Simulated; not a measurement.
**Sb: an energy map of one atom**

The task, for Sb: map the energy of atom 1 (Sb) over a plane.

Method: DFT PBEsol, scalar-relativistic, plane waves, PAW.

### Step 1. The system as given

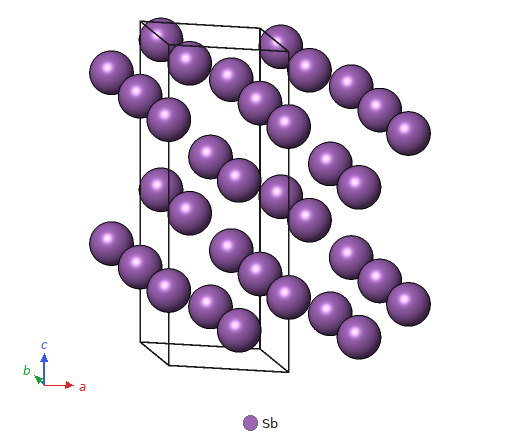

Start, viewed slightly off an axis; antimony purple. 2×2×1 cells are drawn. The cell drawn here is the conventional one.

Structure file:

```cif
data_structure
_symmetry_space_group_name_H-M 'R-3m:H'
_symmetry_Int_Tables_number 166
_cell_length_a 4.3012
_cell_length_b 4.3012
_cell_length_c 11.2320
_cell_angle_alpha 90.000
_cell_angle_beta 90.000
_cell_angle_gamma 120.000
_cell_volume 179.96
loop_
_atom_site_label
_atom_site_type_symbol
_atom_site_symmetry_multiplicity
_atom_site_Wyckoff_symbol
_atom_site_fract_x
_atom_site_fract_y
_atom_site_fract_z
_atom_site_occupancy
Sb1 Sb 6 c 0.33333 0.66667 0.90031 1
```

No relaxation comes first: the listed cell is the starting point.

### Step 2. The reference: the undisturbed cell on the scan's mesh

The input, input.yaml:

```yaml
crystal:
  lattice:
    - [2.150600332, 1.2416496806, 3.744]
    - [-2.150600332, 1.2416496806, 3.744]
    - [0.0, -2.4832993611, 3.744]
  atoms:
    - { symbol: Sb, position: [0.23364, 0.23364, 0.23364] }
    - { symbol: Sb, position: [0.76636, 0.76636, 0.76636] }
basis:
  ecutwfc: 420
kpoints:
  mp_grid: { grid: [12, 12, 12] }
hamiltonian:
  xc: pbesol
scf:
  occupations: { method: gaussian, width: 0.15 }
output:
  forces: true
  stress: true
  eigenvalues: true
```

Command:

```
> dft run input.yaml --threads 1 --pin off --max-ram 2560MiB --backend cpu --events-out ev --progress --plain --runs-dir out
```

What it wrote, cut to the lines that bear on the results:

```text
Warning: RAYON_NUM_THREADS=1 ignored (pool sized by the plan → 1); use --threads N
[...]
Pseudopotentials: kind: paw
Pseudopotential: Sb, paw, valence charge 15, recommended cutoff 420 eV (normal), Sb.paw
Functional definition: PBEsol
[...]
Crystal: 2 atoms, lattice volume = 59.985 Å³
Basis set: ecut = 420 eV, 1171 PW (Γ), exchange–correlation on 64×64×64 points (8 copies of the dense FFT grid, shifted against one another)
Bands: 19, of which v1, the nominal top of the filled ones, is band 15 counted from 1 (14 counted from 0)
Symmetry: 12 space group operations
Space group: R-3m (ITA 166), of the structure as read, at distance tolerance 3.9e-5 Å
k-points: 189 of 1728
[...]
SCF iter   1: F=—  HF=-12816.170676 eV  |F-HF|=—  |Δ(HF+E_count)|=         —  Δρ=2.56e-3  dr2=3.16e-3  ethr=1.77e-3  ⟨swp⟩=5.8  Hψ=17729  notcnv=0
[...]
SCF iter   6: F=-12816.167718 eV  HF=-12816.167718 eV  |F-HF|=1.55e-10  |Δ(HF+E_count)|=   1.27e-7  Δρ=1.62e-6  dr2=1.01e-9  ethr=3.33e-10  ⟨swp⟩=6.3  Hψ=18006  notcnv=0
[...]
SCF converged after 6 iterations
Free energy (F): -12816.167718 eV
[...]
E sigma→0 (E₀):  -12816.166851 eV
Entropy (-TS):   -0.001733 eV (-0.867 meV/atom)
Fermi energy:    10.011375 eV
[...]
--- Forces (eV/Å), atoms counted from 1 ---
  atom   1  Sb     0.00000000     0.00000000     0.16431387
  atom   2  Sb    -0.00000000    -0.00000000    -0.16431387
[...]
--- Stress (GPa, compression-positive) ---
        0.554058       0.000000      -0.000000
        0.000000       0.554058      -0.000000
       -0.000000      -0.000000       0.061306
  P = ⅓ Tr σ = 0.3898 GPa (3.898 kbar)
--- Band table (eV; the first three rows and the last of 189) ---
  k-point 0: bands = ["-19.3439", "-19.3439", "-19.2525", "-19.2525", "-19.2282", "-19.1359", "-19.1359", "-19.1305", "-19.0539", "-19.0539", "-2.7502", "5.2338", "7.9739", "8.2369", "8.2369", "12.1301", "12.7497", "12.7497", "15.1427"]
[...]
```

Wall time 10 s (1 thread of Arm Neoverse V1, shared host); peak memory 0.44 GiB.

Reference values: F = -12816.1677 eV; pressure 0.39 GPa; largest force 0.164 eV/Å; gap on the mesh none (metal).

### Step 3. Setting up an energy map of one atom

Atom 1 (Sb) is moved by p along (1.000, 0.000, 0.000) and q along (0.000, 0.000, 1.000) (Å), all else fixed; its images in the other cells move with it. Points alike by symmetry are run once.

### Step 4. p = -0.450, q = -0.450

input.yaml: that of step 2 with these lines changed.

```diff
@@ -6,3 +6,3 @@
   atoms:
-    - { symbol: Sb, position: [0.23364, 0.23364, 0.23364] }
+    - { symbol: Sb, position: [0.0889539476, 0.2981978472, 0.1935758974] }
     - { symbol: Sb, position: [0.76636, 0.76636, 0.76636] }
```

Command:

```
> dft run input.yaml --threads 1 --pin off --max-ram 2560MiB --backend cpu --events-out ev --progress --plain --runs-dir out
```

What it wrote, cut to the lines that bear on the results:

```text
Warning: RAYON_NUM_THREADS=1 ignored (pool sized by the plan → 1); use --threads N
[...]
[... 3 set-up lines as earlier in the session ...]
[...]
Crystal: 2 atoms, lattice volume = 59.985 Å³
Basis set: ecut = 420 eV, 1171 PW (Γ), exchange–correlation on 64×64×64 points (8 copies of the dense FFT grid, shifted against one another)
Bands: 19, of which v1, the nominal top of the filled ones, is band 15 counted from 1 (14 counted from 0)
Symmetry: 2 space group operations
Space group: P-1 (ITA 2), of the structure as read, at distance tolerance 3.9e-5 Å
k-points: 868 of 1728
[...]
SCF iter   1: F=—  HF=-12814.508925 eV  |F-HF|=—  |Δ(HF+E_count)|=         —  Δρ=3.66e-3  dr2=5.07e-3  ethr=1.77e-3  ⟨swp⟩=6.2  Hψ=87889  notcnv=0
[...]
SCF iter   7: F=-12814.507777 eV  HF=-12814.507777 eV  |F-HF|=1.41e-9  |Δ(HF+E_count)|=   4.09e-8  Δρ=3.75e-6  dr2=1.50e-8  ethr=3.33e-10  ⟨swp⟩=5.9  Hψ=70916  notcnv=0
[...]
SCF converged after 7 iterations
Free energy (F): -12814.507777 eV
[...]
E sigma→0 (E₀):  -12814.504987 eV
Entropy (-TS):   -0.005579 eV (-2.789 meV/atom)
Fermi energy:    9.846492 eV
[...]
--- Forces (eV/Å), atoms counted from 1 ---
  atom   1  Sb     4.67575018    -1.97110570     4.40492940
  atom   2  Sb    -4.67575018     1.97110570    -4.40492940
[...]
--- Stress (GPa, compression-positive) ---
       20.410684     -15.603475      12.763709
      -15.603475      17.015844      -5.758235
       12.763708      -5.758235       8.582479
  P = ⅓ Tr σ = 15.3363 GPa (153.363 kbar)
--- Band table (eV; the first three rows and the last of 868) ---
  k-point 0: bands = ["-20.0039", "-19.6299", "-19.5918", "-19.5538", "-19.3862", "-19.3488", "-19.2573", "-19.2551", "-19.2454", "-19.0719", "-3.5472", "5.7165", "6.6164", "8.7814", "9.0682", "10.0518", "10.6484", "14.0194", "15.0802"]
[...]
```

Wall time 51 s (1 thread of Arm Neoverse V1, shared host); peak memory 0.94 GiB.

### Step 5. Point p = -0.450, q = 0.000

input.yaml: that of step 4 with these lines changed.

```diff
@@ -6,3 +6,3 @@
   atoms:
-    - { symbol: Sb, position: [0.0889539476, 0.2981978472, 0.1935758974] }
+    - { symbol: Sb, position: [0.1290180502, 0.3382619498, 0.23364] }
     - { symbol: Sb, position: [0.76636, 0.76636, 0.76636] }
```

Command:

```
> dft run input.yaml --threads 1 --pin off --max-ram 2560MiB --backend cpu --events-out ev --progress --plain --runs-dir out
```

What it wrote, cut to the lines that bear on the results:

```text
[...]
SCF converged after 7 iterations
Free energy (F): -12815.825673 eV
[...]
E sigma→0 (E₀):  -12815.823773 eV
Entropy (-TS):   -0.003801 eV (-1.900 meV/atom)
Fermi energy:    9.873562 eV
[...]
--- Forces (eV/Å), atoms counted from 1 ---
  atom   1  Sb     1.82814568    -0.65865348     1.39168736
  atom   2  Sb    -1.82814568     0.65865348    -1.39168736
[...]
--- Stress (GPa, compression-positive) ---
        6.530237      -3.965977       6.137683
       -3.965977       2.940473      -3.085576
        6.137683      -3.085576       3.208224
  P = ⅓ Tr σ = 4.2263 GPa (42.263 kbar)
--- Band table (eV; the first three rows and the last of 868) ---
  k-point 0: bands = ["-19.5248", "-19.3469", "-19.3340", "-19.3241", "-19.2497", "-19.1885", "-19.1466", "-19.1413", "-19.1131", "-19.0208", "-2.9642", "5.3611", "7.3919", "8.1634", "8.9254", "11.4035", "11.6575", "13.6205", "14.8501"]
[...]
```

Wall time 51 s (1 thread of Arm Neoverse V1, shared host); peak memory 0.94 GiB.

### Step 6. p = -0.450, q = 0.450

input.yaml: that of step 5 with these lines changed.

```diff
@@ -6,3 +6,3 @@
   atoms:
-    - { symbol: Sb, position: [0.1290180502, 0.3382619498, 0.23364] }
+    - { symbol: Sb, position: [0.1690821528, 0.3783260524, 0.2737041026] }
     - { symbol: Sb, position: [0.76636, 0.76636, 0.76636] }
```

Command:

```
> dft run input.yaml --threads 1 --pin off --max-ram 2560MiB --backend cpu --events-out ev --progress --plain --runs-dir out
```

What it wrote, cut to the lines that bear on the results:

```text
Warning: RAYON_NUM_THREADS=1 ignored (pool sized by the plan → 1); use --threads N
[...]
[... 3 set-up lines as earlier in the session ...]
[...]
Crystal: 2 atoms, lattice volume = 59.985 Å³
Basis set: ecut = 420 eV, 1171 PW (Γ), exchange–correlation on 64×64×64 points (8 copies of the dense FFT grid, shifted against one another)
Bands: 19, of which v1, the nominal top of the filled ones, is band 15 counted from 1 (14 counted from 0)
[... 2 set-up lines as earlier in the session ...]
k-points: 868 of 1728
[...]
SCF iter   1: F=—  HF=-12816.040426 eV  |F-HF|=—  |Δ(HF+E_count)|=         —  Δρ=2.46e-3  dr2=2.68e-3  ethr=1.77e-3  ⟨swp⟩=5.9  Hψ=82383  notcnv=0
[...]
SCF iter   7: F=-12816.037528 eV  HF=-12816.037528 eV  |F-HF|=6.59e-8  |Δ(HF+E_count)|=   7.62e-8  Δρ=1.38e-5  dr2=6.56e-8  ethr=3.33e-10  ⟨swp⟩=4.9  Hψ=63040  notcnv=0
[...]
SCF converged after 7 iterations
Free energy (F): -12816.037528 eV
[...]
E sigma→0 (E₀):  -12816.035107 eV
Entropy (-TS):   -0.004843 eV (-2.421 meV/atom)
Fermi energy:    9.760192 eV
[...]
--- Forces (eV/Å), atoms counted from 1 ---
  atom   1  Sb     0.93365326     0.14440385    -0.23465970
  atom   2  Sb    -0.93365326    -0.14440385     0.23465970
[...]
--- Stress (GPa, compression-positive) ---
        4.138127       0.595186      -1.255789
        0.595186      -0.146464      -2.078154
       -1.255789      -2.078154      -0.810561
  P = ⅓ Tr σ = 1.0604 GPa (10.604 kbar)
--- Band table (eV; the first three rows and the last of 868) ---
  k-point 0: bands = ["-19.4031", "-19.3517", "-19.2941", "-19.2760", "-19.2415", "-19.1680", "-19.1588", "-19.1510", "-19.0943", "-19.0647", "-2.7968", "5.2559", "7.3419", "8.4544", "8.6847", "11.9477", "12.0869", "13.4094", "14.3885"]
[...]
```

Wall time 49 s (1 thread of Arm Neoverse V1, shared host); peak memory 0.94 GiB.

### Step 7. p = 0.000, q = -0.450

input.yaml: that of step 6 with these lines changed.

```diff
@@ -6,3 +6,3 @@
   atoms:
-    - { symbol: Sb, position: [0.1690821528, 0.3783260524, 0.2737041026] }
+    - { symbol: Sb, position: [0.1935758974, 0.1935758974, 0.1935758974] }
     - { symbol: Sb, position: [0.76636, 0.76636, 0.76636] }
```

Command:

```
> dft run input.yaml --threads 1 --pin off --max-ram 2560MiB --backend cpu --events-out ev --progress --plain --runs-dir out
```

What it wrote, cut to the lines that bear on the results:

```text
Warning: RAYON_NUM_THREADS=1 ignored (pool sized by the plan → 1); use --threads N
[...]
[... 3 set-up lines as earlier in the session ...]
[...]
Crystal: 2 atoms, lattice volume = 59.985 Å³
Basis set: ecut = 420 eV, 1171 PW (Γ), exchange–correlation on 64×64×64 points (8 copies of the dense FFT grid, shifted against one another)
Bands: 19, of which v1, the nominal top of the filled ones, is band 15 counted from 1 (14 counted from 0)
[... 2 set-up lines as earlier in the session ...]
k-points: 189 of 1728
[...]
SCF iter   1: F=—  HF=-12815.495262 eV  |F-HF|=—  |Δ(HF+E_count)|=         —  Δρ=3.44e-3  dr2=5.54e-3  ethr=1.77e-3  ⟨swp⟩=6.0  Hψ=18749  notcnv=0
[...]
SCF iter   7: F=-12815.492411 eV  HF=-12815.492411 eV  |F-HF|=2.66e-8  |Δ(HF+E_count)|=   7.59e-8  Δρ=9.08e-6  dr2=5.94e-8  ethr=3.33e-10  ⟨swp⟩=6.5  Hψ=16193  notcnv=0
[...]
SCF converged after 7 iterations
Free energy (F): -12815.492411 eV
[...]
E sigma→0 (E₀):  -12815.490415 eV
Entropy (-TS):   -0.003993 eV (-1.996 meV/atom)
Fermi energy:    10.067587 eV
[...]
--- Forces (eV/Å), atoms counted from 1 ---
  atom   1  Sb     0.00000000     0.00000000     2.78703823
  atom   2  Sb     0.00000000    -0.00000000    -2.78703823
[...]
--- Stress (GPa, compression-positive) ---
       11.034120       0.000000      -0.000000
        0.000000      11.034120      -0.000000
       -0.000000      -0.000000       4.748616
  P = ⅓ Tr σ = 8.9390 GPa (89.390 kbar)
--- Band table (eV; the first three rows and the last of 189) ---
  k-point 0: bands = ["-19.5322", "-19.5322", "-19.4045", "-19.4045", "-19.2674", "-19.2293", "-19.1862", "-19.1862", "-19.1073", "-19.1073", "-3.2852", "5.6439", "7.5775", "7.5775", "9.0548", "10.4374", "12.2500", "12.2500", "15.8046"]
[...]
```

Run time: 11 s. Hardware: 1 thread of Arm Neoverse V1, shared host; peak memory 0.44 GiB.

### Step 8. Point p = 0.000, q = 0.450

input.yaml: that of step 7 with these lines changed.

```diff
@@ -6,3 +6,3 @@
   atoms:
-    - { symbol: Sb, position: [0.1935758974, 0.1935758974, 0.1935758974] }
+    - { symbol: Sb, position: [0.2737041026, 0.2737041026, 0.2737041026] }
     - { symbol: Sb, position: [0.76636, 0.76636, 0.76636] }
```

Command:

```
> dft run input.yaml --threads 1 --pin off --max-ram 2560MiB --backend cpu --events-out ev --progress --plain --runs-dir out
```

What it wrote, cut to the lines that bear on the results:

```text
Warning: RAYON_NUM_THREADS=1 ignored (pool sized by the plan → 1); use --threads N
[...]
[... 3 set-up lines as earlier in the session ...]
[...]
Crystal: 2 atoms, lattice volume = 59.985 Å³
Basis set: ecut = 420 eV, 1171 PW (Γ), exchange–correlation on 64×64×64 points (8 copies of the dense FFT grid, shifted against one another)
Bands: 19, of which v1, the nominal top of the filled ones, is band 15 counted from 1 (14 counted from 0)
[... 2 set-up lines as earlier in the session ...]
k-points: 189 of 1728
[...]
SCF iter   1: F=—  HF=-12816.100997 eV  |F-HF|=—  |Δ(HF+E_count)|=         —  Δρ=2.11e-3  dr2=1.69e-3  ethr=1.77e-3  ⟨swp⟩=5.8  Hψ=17511  notcnv=0
[...]
SCF iter   7: F=-12816.098244 eV  HF=-12816.098244 eV  |F-HF|=7.79e-8  |Δ(HF+E_count)|=   7.05e-8  Δρ=1.42e-5  dr2=7.07e-8  ethr=3.33e-10  ⟨swp⟩=4.7  Hψ=11563  notcnv=0
[...]
SCF converged after 7 iterations
Free energy (F): -12816.098244 eV
[...]
E sigma→0 (E₀):  -12816.092757 eV
Entropy (-TS):   -0.010975 eV (-5.488 meV/atom)
Fermi energy:    9.752283 eV
[...]
--- Forces (eV/Å), atoms counted from 1 ---
  atom   1  Sb    -0.00000000     0.00000000     0.26722767
  atom   2  Sb     0.00000000    -0.00000000    -0.26722767
[...]
--- Stress (GPa, compression-positive) ---
       -1.902796       0.000000      -0.000000
        0.000000      -1.902796      -0.000000
       -0.000000      -0.000000      -3.408938
  P = ⅓ Tr σ = -2.4048 GPa (-24.048 kbar)
--- Band table (eV; the first three rows and the last of 189) ---
  k-point 0: bands = ["-19.3625", "-19.3625", "-19.2862", "-19.2776", "-19.2776", "-19.1907", "-19.1870", "-19.1870", "-19.1160", "-19.1160", "-2.6236", "5.0920", "7.6698", "8.3976", "8.3976", "12.8998", "12.8998", "13.0925", "14.2579"]
[...]
```

Wall time 11 s (1 thread of Arm Neoverse V1, shared host); peak memory 0.44 GiB.

### Step 9. p = -0.450, q = -0.225

input.yaml: that of step 8 with these lines changed.

```diff
@@ -6,3 +6,3 @@
   atoms:
-    - { symbol: Sb, position: [0.2737041026, 0.2737041026, 0.2737041026] }
+    - { symbol: Sb, position: [0.1089859989, 0.3182298985, 0.2136079487] }
     - { symbol: Sb, position: [0.76636, 0.76636, 0.76636] }
```

Command:

```
> dft run input.yaml --threads 1 --pin off --max-ram 2560MiB --backend cpu --events-out ev --progress --plain --runs-dir out
```

What it wrote, cut to the lines that bear on the results:

```text
Warning: RAYON_NUM_THREADS=1 ignored (pool sized by the plan → 1); use --threads N
[...]
[... 3 set-up lines as earlier in the session ...]
[...]
Crystal: 2 atoms, lattice volume = 59.985 Å³
Basis set: ecut = 420 eV, 1171 PW (Γ), exchange–correlation on 64×64×64 points (8 copies of the dense FFT grid, shifted against one another)
Bands: 19, of which v1, the nominal top of the filled ones, is band 15 counted from 1 (14 counted from 0)
[... 2 set-up lines as earlier in the session ...]
k-points: 868 of 1728
[...]
SCF iter   1: F=—  HF=-12815.345794 eV  |F-HF|=—  |Δ(HF+E_count)|=         —  Δρ=3.48e-3  dr2=4.61e-3  ethr=1.77e-3  ⟨swp⟩=6.0  Hψ=85287  notcnv=0
[...]
SCF iter   6: F=-12815.344432 eV  HF=-12815.344432 eV  |F-HF|=9.24e-10  |Δ(HF+E_count)|=   6.77e-8  Δρ=1.13e-5  dr2=9.96e-8  ethr=3.33e-10  ⟨swp⟩=4.1  Hψ=80034  notcnv=0
[...]
SCF converged after 6 iterations
Free energy (F): -12815.344432 eV
[...]
E sigma→0 (E₀):  -12815.342800 eV
Entropy (-TS):   -0.003264 eV (-1.632 meV/atom)
Fermi energy:    9.897317 eV
[...]
--- Forces (eV/Å), atoms counted from 1 ---
  atom   1  Sb     3.08839113    -1.21284540     2.94226722
  atom   2  Sb    -3.08839113     1.21284540    -2.94226722
[...]
--- Stress (GPa, compression-positive) ---
       11.674872      -8.851325       9.854414
       -8.851322       8.512997      -4.353733
        9.854417      -4.353737       6.981271
  P = ⅓ Tr σ = 9.0564 GPa (90.564 kbar)
--- Band table (eV; the first three rows and the last of 868) ---
  k-point 0: bands = ["-19.7161", "-19.4375", "-19.4291", "-19.4163", "-19.2961", "-19.2414", "-19.1731", "-19.1698", "-19.1576", "-19.0180", "-3.2273", "5.5201", "7.1017", "8.3884", "8.9771", "10.7840", "11.0997", "13.9423", "14.8765"]
[...]
```

It took 49 s on 1 thread of Arm Neoverse V1, shared host; peak memory 0.94 GiB.

### Step 10. p = -0.450, q = 0.225

input.yaml: that of step 9 with these lines changed.

```diff
@@ -6,3 +6,3 @@
   atoms:
-    - { symbol: Sb, position: [0.1089859989, 0.3182298985, 0.2136079487] }
+    - { symbol: Sb, position: [0.1490501015, 0.3582940011, 0.2536720513] }
     - { symbol: Sb, position: [0.76636, 0.76636, 0.76636] }
@@ -20 +20,5 @@
   eigenvalues: true
+  write_density: true
+  write_potential: true
+  elf: true
+  volumetric_format: npy
```

Command:

```
> dft run input.yaml --threads 1 --pin off --max-ram 2560MiB --backend cpu --events-out ev --progress --plain --runs-dir out
```

What it wrote, cut to the lines that bear on the results:

```text
[...]
SCF converged after 7 iterations
Free energy (F): -12816.018009 eV
[...]
E sigma→0 (E₀):  -12816.015528 eV
Entropy (-TS):   -0.004961 eV (-2.481 meV/atom)
Fermi energy:    9.771895 eV
[...]
--- Forces (eV/Å), atoms counted from 1 ---
  atom   1  Sb     1.03619940    -0.24954858     0.41779020
  atom   2  Sb    -1.03619940     0.24954858    -0.41779020
[...]
--- Stress (GPa, compression-positive) ---
        4.366740      -1.077216       2.209032
       -1.077216       0.178252      -2.242379
        2.209032      -2.242379      -0.318079
  P = ⅓ Tr σ = 1.4090 GPa (14.090 kbar)
--- Band table (eV; the first three rows and the last of 868) ---
  k-point 0: bands = ["-19.4204", "-19.3453", "-19.2980", "-19.2804", "-19.2412", "-19.1711", "-19.1551", "-19.1491", "-19.0979", "-19.0566", "-2.8148", "5.2673", "7.3573", "8.3744", "8.7496", "11.8548", "12.0672", "13.4106", "14.4873"]
[...]
```

Wall time 70 s (1 thread of Arm Neoverse V1, shared host); peak memory 0.92 GiB.

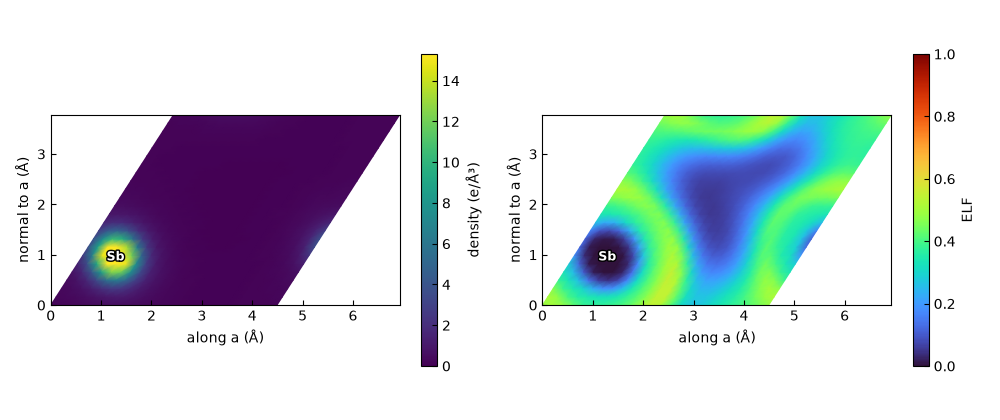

Density (left) and ELF (right) in a lattice plane of the grid's cell (edges 4.49 and 4.49 Å, at 0.358 of the third edge), which holds Sb. Only atoms in the plane are labelled; the density scale stops at 15.31 e/Å³. Both are smooth fields of the valence electrons: close to the nuclei they are not physical.

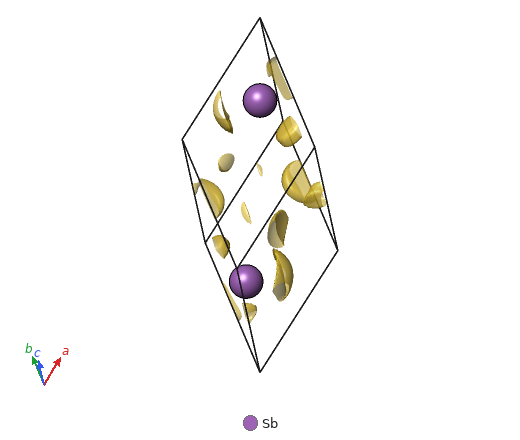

Surface of ELF = 0.55, drawn in one cell.

The highest ELF values outside the cores: 0.66 on the Sb–Sb line, 1.4 Å from Sb; 0.61 beside Sb, off the lines to its neighbours, 1.3 Å from Sb.

[end of part 1 of 2]
